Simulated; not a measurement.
**AlP (F-43m) under uniaxial strain along [110]**

Aim: how do the optical modes of AlP (F-43m) shift and split under this strain?

Method: DFT PBE, scalar-relativistic, plane waves, PAW; PAW set soft_1.

The database entry behind the starting cell differs from later determinations by our own check (0.1 to 0.3 % short, probably kX units), so it need not match the best structure at ambient conditions.

**1. Starting point**

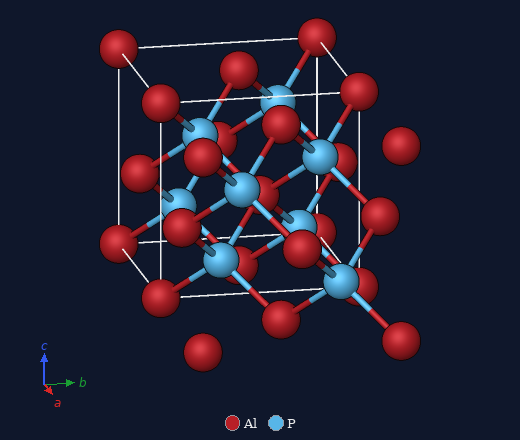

The starting structure, seen slightly off an axis (aluminium red, phosphorus blue). 2×1×1 cells are drawn. This picture shows the conventional cell, with its axes. Bonds to atoms that aren't drawn are left out. Some periodic images of atoms are drawn too.

**2. Bringing the structure to rest**

The cell and atoms are relaxed, since residual forces and stress would shift the frequencies.

The input, input.yaml:

```yaml
crystal:
  lattice:
    - [0.0, 2.7255, 2.7255]
    - [2.7255, 0.0, 2.7255]
    - [2.7255, 2.7255, 0.0]
  atoms:
    - { symbol: Al, position: [0.0, 0.0, 0.0] }
    - { symbol: P, position: [0.75, 0.75, 0.75] }
kpoints:
  mp_grid: { grid: [8, 8, 8] }
hamiltonian:
  xc: pbe
  pseudopotentials: { kind: paw, paw: { folder: soft_1 } }
scf:
  occupations: { method: gaussian, width: 0.02 }
output:
  forces: true
  stress: true
  eigenvalues: true
  write_density: true
  write_potential: true
  elf: true
  volumetric_format: npy
relax:
  adjacent_minimum: "off"
  f_tol: 0.005
  max_steps: 80
  cell: { stress_tol: 0.05 }
```

Launch:

```console
$ dft run input.yaml --threads 4 --pin off --max-ram 10240MiB --backend cpu --events-out ev --progress --plain --runs-dir out
```

Numbers of over 12 decimals in the logs are rounded to 6 here.

The program printed:

```text
Engine: dft, aarch64-unknown-linux-gnu
Pseudopotentials: kind: paw
Pseudopotential: Al, paw, valence charge 3, recommended cutoff 420 eV (normal), soft_1/Al.paw
Pseudopotential: P, paw, valence charge 5, recommended cutoff 420 eV (normal), soft_1/P.paw
Functional definition: PBE
  parameter kappa = 0.804
  parameter beta = 0.066725
  exchange = pbe_x(kappa = kappa, mu = beta*pi^2/3)
  correlation = pbe_c(beta = beta)
Crystal: 2 atoms, lattice volume = 40.492 Å³
Basis set: ecut = 420 eV, 749 PW (Γ), exchange–correlation on 54×54×54 points (8 copies of the dense FFT grid, shifted against one another)
Bands: 8, of which v1, the nominal top of the filled ones, is band 4 counted from 1 (3 counted from 0)
Symmetry: 24 space group operations
Space group: F-43m (ITA 216), of the structure as read, at distance tolerance 3.4e-5 Å
k-points: 29 of 512 (time reversal used)
Non-local potential: Al, projectors of the file, l = 0: 2, l = 1: 2, l = 2: 1
Non-local potential: P, projectors of the file, l = 0: 2, l = 1: 2, l = 2: 1
PAW form: soft (Blöchl's): semilocal exchange-correlation on the pseudo side does not see the compensation charge
PAW one-centre angular grid: Al, 110 points (default); XC on 64 Gauss nodes
PAW one-centre angular grid: P, 110 points (default); XC on 64 Gauss nodes
Initial density: superposition of atomic densities (chi_scale 0.1, normalization cell, long waves kept (reshape's long-wave potential 0.00 eV rms))
Initial wavefunctions: pseudopotential atomic-orbital guess
Functional: x = pbe(κ = 0.804, μ = 0.219515), c = pbe(β = 0.066725)
SCF iter   1: F=—  HF=-1294.714191 eV  |F-HF|=—  |Δ(HF+E_count)|=         —  Δρ=4.50e-2  dr2=1.06e0  ethr=3.10e-3  ⟨swp⟩=6.4  Hψ=2296  notcnv=0
preconditioner: auto → none  [insulator: Δε(μ)=2.145 eV  Ē_g=10.246 eV  σ=0.020 eV  W_gap=1.00  n_scr=8 (ndim 8)  ℏωp=16.5 eV  f_vac=0.000  D(μ)=0.00/eV (n_scr^D=0)  ε∞_Penn≈3.6]
SCF iter   2: F=—  HF=-1294.450530 eV  |F-HF|=—  |Δ(HF+E_count)|=   2.64e-1  Δρ=1.90e-2  dr2=1.02e-1  ethr=3.10e-3  ⟨swp⟩=3.3  Hψ=738  notcnv=0
SCF iter   3: F=—  HF=-1294.435612 eV  |F-HF|=—  |Δ(HF+E_count)|=   1.49e-2  Δρ=6.34e-3  dr2=1.30e-2  ethr=1.28e-3  ⟨swp⟩=2.0  Hψ=327  notcnv=0
SCF iter   4: F=—  HF=-1294.434386 eV  |F-HF|=—  |Δ(HF+E_count)|=   1.23e-3  Δρ=5.01e-4  dr2=8.80e-5  ethr=1.62e-4  ⟨swp⟩=3.0  Hψ=421  notcnv=0
SCF iter   5: F=—  HF=-1294.434445 eV  |F-HF|=—  |Δ(HF+E_count)|=   5.90e-5  Δρ=6.22e-5  dr2=1.21e-6  ethr=1.10e-6  ⟨swp⟩=2.2  Hψ=337  notcnv=0
SCF iter   6: F=-1294.434446 eV  HF=-1294.434446 eV  |F-HF|=1.27e-8  |Δ(HF+E_count)|=   1.02e-6  Δρ=1.49e-5  dr2=5.23e-8  ethr=1.25e-9  ⟨swp⟩=12.0  Hψ=2008  notcnv=0
SCF 1 converged in 6 iterations: F = -1294.434446 eV  dr2 = 5.23e-8
  greatest PAW one-centre occupation: 0.774 electrons in one spin orbital (limit 2), on the P atom at site 1 (counted from 0), in its partial waves of l = 0
relax step   1: F+E_penalty+E_count = -1294.43444575 eV  Δ(F+E_penalty+E_count) = +0.000e0 eV  max|allowed force component| = 1.619e-16 eV/Å  Δτ_max = 0.0000 Å  P = +2.722 GPa  Ω = 40.492 Å³  (6 SCF iters, dr2 threshold 1.00e-7 eV, accepted)
Crystal: 2 atoms, lattice volume = 41.419 Å³
Basis set: ecut = 420 eV, 869 PW (Γ), exchange–correlation on 54×54×54 points (8 copies of the dense FFT grid, shifted against one another)
Initial density: handed on by an earlier stage of this run
Initial wavefunctions: those handed on with the density
iter 1 solved again at ethr=1.30e-5 eV; its pass at ethr=3.10e-3 eV (dr2=1.04e-3 eV) is discarded
SCF iter   1: F=—  HF=-1294.444410 eV  |F-HF|=—  |Δ(HF+E_count)|=         —  Δρ=1.23e-3  dr2=1.03e-3  ethr=1.30e-5  ⟨swp⟩=2.4  Hψ=2358  notcnv=0
preconditioner: auto → none  [insulator: Δε(μ)=1.602 eV  Ē_g=9.886 eV  σ=0.020 eV  W_gap=1.00  n_scr=8 (ndim 8)  ℏωp=16.3 eV  f_vac=0.000  D(μ)=0.00/eV (n_scr^D=0)  ε∞_Penn≈3.7]
SCF iter   2: F=—  HF=-1294.444113 eV  |F-HF|=—  |Δ(HF+E_count)|=   2.98e-4  Δρ=4.51e-4  dr2=9.49e-5  ethr=1.29e-5  ⟨swp⟩=2.1  Hψ=348  notcnv=0
SCF iter   3: F=—  HF=-1294.444113 eV  |F-HF|=—  |Δ(HF+E_count)|=   3.85e-7  Δρ=1.21e-4  dr2=8.36e-6  ethr=1.19e-6  ⟨swp⟩=2.0  Hψ=321  notcnv=0
SCF iter   4: F=—  HF=-1294.444113 eV  |F-HF|=—  |Δ(HF+E_count)|=   2.06e-7  Δρ=2.68e-5  dr2=2.18e-7  ethr=1.04e-7  ⟨swp⟩=2.4  Hψ=352  notcnv=0
SCF iter   5: F=-1294.444114 eV  HF=-1294.444114 eV  |F-HF|=2.52e-9  |Δ(HF+E_count)|=   2.27e-7  Δρ=1.99e-6  dr2=1.31e-9  ethr=2.50e-9  ⟨swp⟩=10.9  Hψ=1823  notcnv=0
SCF 2 converged in 5 iterations: F = -1294.444114 eV  dr2 = 1.31e-9
  greatest PAW one-centre occupation: 0.773 electrons in one spin orbital (limit 2), on the P atom at site 1 (counted from 0), in its partial waves of l = 0
relax step   2: F+E_penalty+E_count = -1294.44411351 eV  Δ(F+E_penalty+E_count) = -9.668e-3 eV  max|allowed force component| = 1.735e-17 eV/Å  Δτ_max = 0.0000 Å  P = +0.688 GPa  Ω = 41.419 Å³  energy of the carried Pulay correction = -8.072e-5 eV  (5 SCF iters, dr2 threshold 2.00e-7 eV, accepted)
Crystal: 2 atoms, lattice volume = 41.742 Å³
iter 1 solved again at ethr=1.49e-6 eV; its pass at ethr=3.10e-3 eV (dr2=1.19e-4 eV) is discarded
SCF iter   1: F=—  HF=-1294.444823 eV  |F-HF|=—  |Δ(HF+E_count)|=         —  Δρ=4.13e-4  dr2=1.19e-4  ethr=1.49e-6  ⟨swp⟩=2.3  Hψ=2236  notcnv=0
preconditioner: auto → none  [insulator: Δε(μ)=1.626 eV  Ē_g=9.853 eV  σ=0.020 eV  W_gap=1.00  n_scr=8 (ndim 8)  ℏωp=16.3 eV  f_vac=0.000  D(μ)=0.00/eV (n_scr^D=0)  ε∞_Penn≈3.7]
SCF iter   2: F=—  HF=-1294.444810 eV  |F-HF|=—  |Δ(HF+E_count)|=   1.30e-5  Δρ=1.52e-4  dr2=1.10e-5  ethr=1.49e-6  ⟨swp⟩=2.1  Hψ=347  notcnv=0
SCF iter   3: F=—  HF=-1294.444808 eV  |F-HF|=—  |Δ(HF+E_count)|=   2.07e-6  Δρ=4.19e-5  dr2=1.01e-6  ethr=1.37e-7  ⟨swp⟩=2.0  Hψ=320  notcnv=0
SCF iter   4: F=-1294.444808 eV  HF=-1294.444808 eV  |F-HF|=2.35e-8  |Δ(HF+E_count)|=   4.77e-8  Δρ=9.28e-6  dr2=2.64e-8  ethr=2.50e-9  ⟨swp⟩=11.2  Hψ=1855  notcnv=0
SCF 3 converged in 4 iterations: F = -1294.444808 eV  dr2 = 2.64e-8
relax step   3: F+E_penalty+E_count = -1294.44480769 eV  Δ(F+E_penalty+E_count) = -6.942e-4 eV  max|allowed force component| = 4.973e-17 eV/Å  Δτ_max = 0.0000 Å  P = +0.032 GPa  Ω = 41.742 Å³  energy of the carried Pulay correction = -1.085e-4 eV  (4 SCF iters, dr2 threshold 2.00e-7 eV, accepted)
Initial wavefunctions: pseudopotential atomic-orbital guess (no wavefunctions were taken with the density)
iter 1 solved again at ethr=4.63e-7 eV; its pass at ethr=3.10e-3 eV (dr2=3.71e-5 eV) is discarded
SCF iter   1: F=—  HF=-1294.444914 eV  |F-HF|=—  |Δ(HF+E_count)|=         —  Δρ=1.55e-5  dr2=3.60e-8  ethr=4.63e-7  ⟨swp⟩=3.4  Hψ=3065  notcnv=0
eigensolver tolerance schedule: the retry pair's looser diagonalisation over-reported the residual by 1027.46 of it (diagonalisation noise at 0.18 of the residual, at the tolerance the schedule requests for it); recorded, not acted on — ethr = c·dr2/N_el stays at c = 1.0e-1
preconditioner: auto → none  [insulator: Δε(μ)=1.631 eV  Ē_g=9.855 eV  σ=0.020 eV  W_gap=1.00  n_scr=8 (ndim 8)  ℏωp=16.3 eV  f_vac=0.000  D(μ)=0.00/eV (n_scr^D=0)  ε∞_Penn≈3.7]
SCF iter   2: F=—  HF=-1294.444935 eV  |F-HF|=—  |Δ(HF+E_count)|=   2.14e-5  Δρ=8.21e-6  dr2=9.11e-9  ethr=4.50e-10  ⟨swp⟩=2.8  Hψ=396  notcnv=0
SCF iter   3: F=—  HF=-1294.444935 eV  |F-HF|=—  |Δ(HF+E_count)|=   7.14e-8  Δρ=1.30e-6  dr2=1.23e-9  ethr=1.14e-10  ⟨swp⟩=2.0  Hψ=341  notcnv=0
SCF iter   4: F=—  HF=-1294.444935 eV  |F-HF|=—  |Δ(HF+E_count)|=  1.79e-10  Δρ=3.27e-7  dr2=4.52e-11  ethr=1.53e-11  ⟨swp⟩=2.4  Hψ=332  notcnv=0
SCF iter   5: F=-1294.444935 eV  HF=-1294.444935 eV  |F-HF|=2.50e-12  |Δ(HF+E_count)|=  2.59e-11  Δρ=6.56e-8  dr2=1.15e-12  ethr=1.00e-12  ⟨swp⟩=7.1  Hψ=1297  notcnv=0
SCF 4 converged in 5 iterations: F = -1294.444935 eV  dr2 = 1.15e-12
relax step   4: F+E_penalty+E_count = -1294.44493499 eV  Δ(F+E_penalty+E_count) = -1.273e-4 eV  max|allowed force component| = 6.823e-17 eV/Å  Δτ_max = 0.0000 Å  P = +0.038 GPa  Ω = 41.742 Å³  stress off target by 3.76e-2 GPa  SCF on the basis re-selected at this cell (its energy is not comparable with the rows above)  (5 SCF iters)
basis re-selected at this cell: Δ(F+E_penalty+E_count) = -1.273e-4 eV, ΔP = +0.006 GPa vs the last step (what re-selecting the basis moved, of the pressure what is left beyond the Pulay correction that the steps carried, after the strain that the cell walked since its last selection, with what the two solves' SCF thresholds leave and, on support functions, any second-order correction that the steps lacked; it is no m [...]
SCF converged after 5 iterations
Free energy (F): -1294.444935 eV
Harris-Foulkes:  -1294.444935 eV  (|F-HF|=2.50e-12)
Internal energy: -1294.444935 eV  (E = F + TS)
E sigma→0 (E₀):  -1294.444935 eV
Fermi energy:    5.606193 eV
--- Per-component energies (eV) ---
  E_band       = 3.294641
  E_kinetic    = 91.419732
  E_local      = -80.273956  (includes V_loc(G=0)·N_el)
  E_nonlocal   = 42.420859
  E_hartree    = 25.553964
  E_xc         = -110.616964
  E_vxc        = -90.161556  (∫ρ·V_xc dr)
  E_paw        = -1027.671054  (= ΣΔE_a)
  E_vpaw       = -11.218371  (= ΣTr[D̂ρ^β])
  E_aug_tail   = -0.000002  (compensation charges beyond the density's cutoff)
  E_ewald      = -235.277514
  E_smearing   = -0.000000  (= −TS)
  E_closure    = 0.000000  (closes the sum)
  Σ components = -1294.444935   (vs F -1294.444935, Δ=0.00e0)
--- Forces (eV/Å), atoms counted from 1 ---
  atom   1  Al    -0.00000000     0.00000000     0.00000000
  atom   2  P      0.00000000     0.00000000    -0.00000000
  max |Σ_I F_I| component: 3.93e-17 eV/Å
--- Stress (GPa, compression-positive) ---
        0.037603      -0.000000       0.000000
        0.000000       0.037603       0.000000
       -0.000000       0.000000       0.037603
  P = ⅓ Tr σ = 0.0376 GPa (0.376 kbar)
--- Band table (eV; the first three rows and the last of 29) ---
  k-point 0: bands = ["-6.5630", "4.7909", "4.7909", "4.7909", "7.8827", "9.3185", "9.3185", "9.3185"]
  k-point 1: bands = ["-6.3958", "3.5774", "4.6469", "4.6469", "8.3555", "9.5941", "9.5941", "9.7823"]
  k-point 2: bands = ["-5.9264", "1.6663", "4.3596", "4.3596", "8.0190", "9.9014", "9.9014", "11.5640"]
  k-point 28: bands = ["-4.2661", "-0.0580", "1.7185", "2.0667", "9.1071", "10.6056", "10.9127", "11.0834"]
--- Relaxed structure (3 steps of the walk, 3 accepted, 1 SCFs on fresh bases) ---
  F+E_penalty+E_count = -1294.44493499 eV   max|allowed force component| = 6.823e-17 eV/Å   (the final SCF, on the basis selected at the relaxed cell)
  cell:  # Å, volume = 41.7419 Å³
    - [0, 2.753260, 2.753260]
    - [2.753260, 0, 2.753260]
    - [2.753260, 2.753260, 0]
  atoms:
    - { symbol: Al, position: [0, 0, 0] }
    - { symbol: P, position: [0.750000, 0.750000, 0.750000] }
```

Elapsed: 1.5 s, on 4 threads of Arm Neoverse V2, shared host; peak memory 0.3 GiB.

Relaxation path:

```tsv
step	energy less that of the first step (eV)	largest force component (eV/Å)	pressure (GPa)	volume (Å³)
1	0.0000	0.0000	2.72	40.49
2	-0.0097	0.0000	0.69	41.42
3	-0.0104	0.0000	0.03	41.74
4*	-0.0105	0.0000	0.04	41.74
```

Relaxation steps marked * repeat the geometry before them on a plane-wave basis chosen anew for their cell, so energy and pressure can jump there.

Forces are held to the 24 operations that the run works with; a distortion that breaks them can't arise in this run.

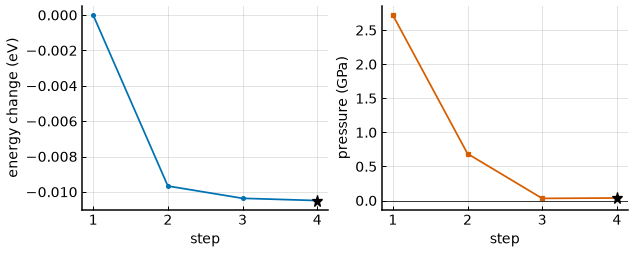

Energy and pressure along the relaxation. Stars mark steps on a basis chosen anew.

```tsv
conventional cell, symmetrised	before	after	change
a (Å)	5.451	5.507	+1.0 %
b (Å)	5.451	5.507	+1.0 %
c (Å)	5.451	5.507	+1.0 %
volume (Å³/atom)	20.25	20.87	+3.1 %
```

The relaxed structure:

```xyz
2
Lattice="0.0000 2.7533 2.7533 2.7533 0.0000 2.7533 2.7533 2.7533 0.0000" Properties=species:S:1:pos:R:3 pbc="T T T"
Al    0.0000    0.0000    0.0000
P     4.1299    4.1299    4.1299
```

Numbers from this step:

| Property | Result |
| --- | --- |
| pressure | 0.03760 GPa |
| gap on the k-mesh | 1.631 eV |
| volume per atom | 20.87 Å³ |

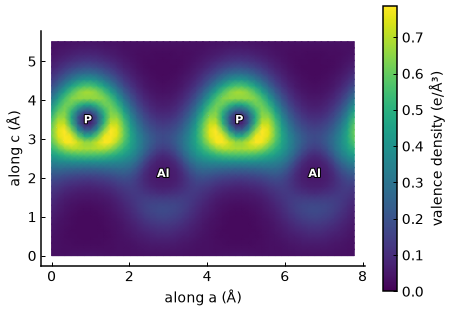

Valence density in the ac plane of a cell with a along [110], b along [-110] and c along [001] of the cube at fractional y = 0.000, with atoms of Al and P within 0.2 Å of it. It is the smooth field of the valence electrons, not physical close to the nuclei. The map starts off the cell's origin, so that atoms lie inside it.

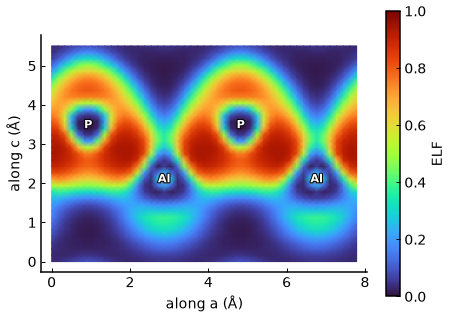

ELF in the ac plane of a cell with a along [110], b along [-110] and c along [001] of the cube at fractional y = 0.000, with atoms of Al and P within 0.2 Å of it. It is the smooth field of the valence electrons, not physical close to the nuclei. The map starts off the cell's origin, so that atoms lie inside it.

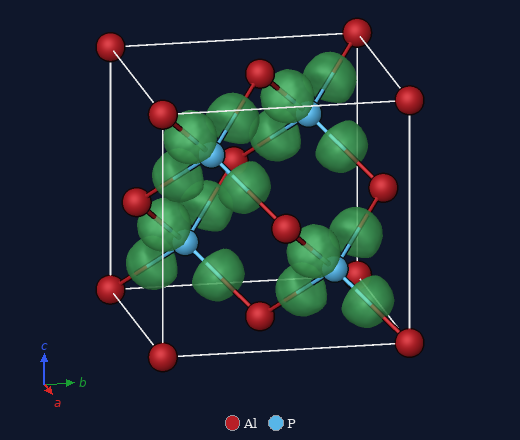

Surface of ELF = 0.85. Bonds to atoms that aren't drawn are left out.

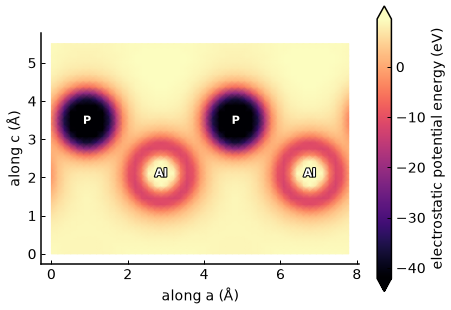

Electrostatic potential energy in the ac plane of a cell with a along [110], b along [-110] and c along [001] of the cube at fractional y = 0.000, with atoms of Al and P within 0.2 Å of it. With pseudopotentials it is smooth inside the atoms' cores, unlike the true potential. The map starts off the cell's origin, so that atoms lie inside it.

In this step the volume went from 20.25 to 20.87 Å³/atom.

**3. Tight relaxation**

A first tight relaxation and response on 8×8×8 k points, not shown, drew a warning on the mesh, so the tight relaxation is repeated on 12×12×12 points.

The input, input.yaml:

```yaml
crystal:
  lattice:
    - [0.0, 2.7535785374, 2.7535785374]
    - [2.7535785374, 0.0, 2.7535785374]
    - [2.7535785374, 2.7535785374, 0.0]
  atoms:
    - { symbol: Al, position: [0.0, 0.0, 0.0] }
    - { symbol: P, position: [0.75, 0.75, 0.75] }
kpoints:
  mp_grid: { grid: [12, 12, 12] }
hamiltonian:
  xc: pbe
  pseudopotentials: { kind: paw, paw: { folder: soft_1 } }
scf:
  occupations: { method: fixed }
output:
  forces: true
  stress: true
  eigenvalues: true
relax:
  adjacent_minimum: "off"
  f_tol: 0.001
  max_steps: 60
  cell: { stress_tol: 0.01 }
```

The program printed:

```text
[...]
Crystal: 2 atoms, lattice volume = 41.756 Å³
Basis set: ecut = 420 eV, 869 PW (Γ), exchange–correlation on 54×54×54 points (8 copies of the dense FFT grid, shifted against one another)
Bands: 8, of which v1, the nominal top of the filled ones, is band 4 counted from 1 (3 counted from 0)
Symmetry: 24 space group operations
[...]
k-points: 72 of 1728 (time reversal used)
[...]
P = ⅓ Tr σ = 0.0055 GPa (0.055 kbar)
--- Band table (eV; the first three rows and the last of 72) ---
[...]
--- Relaxed structure (1 steps of the walk, 1 accepted, 1 SCFs on fresh bases) ---
[...]
cell:  # Å, volume = 41.7563 Å³
    - [0.0, 2.7535785374, 2.7535785374]
    - [2.7535785374, 0.0, 2.7535785374]
    - [2.7535785374, 2.7535785374, 0.0]
  atoms:
    - { symbol: Al, position: [0.0, 0.0, 0.0] }
    - { symbol: P, position: [0.750000, 0.750000, 0.750000] }
[key lines of the parts left out:]
SCF converged after 5 iterations
Free energy (F): -1294.445861 eV
Fermi energy:    4.786908 eV
```

Wall time 1.5 s (4 threads); peak memory 0.32 GiB; 5.5 s of CPU time.

Little changed from the start: no atom moved by 0.005 Å and no cell edge by 0.1 %.

Numbers from this step:

* pressure: 0.005522 GPa
* gap on the k-mesh: 1.632 eV
* volume per atom: 20.88 Å³

The forces vanish by symmetry and the pressure is 0.006 GPa, within the tolerances set. The cell now holds 20.88 Å³/atom.

[end of part 1 of 3]

[Logs are printed without paths, hosts, clocks, repeated set-up lines and the standing remarks that a program may print on its own settings, such as how far it seeks lower states.]

[Hosts, paths, dates, database ids (printed as entryN), source tags and the programs' standing remarks are cut or masked in the printed files.]
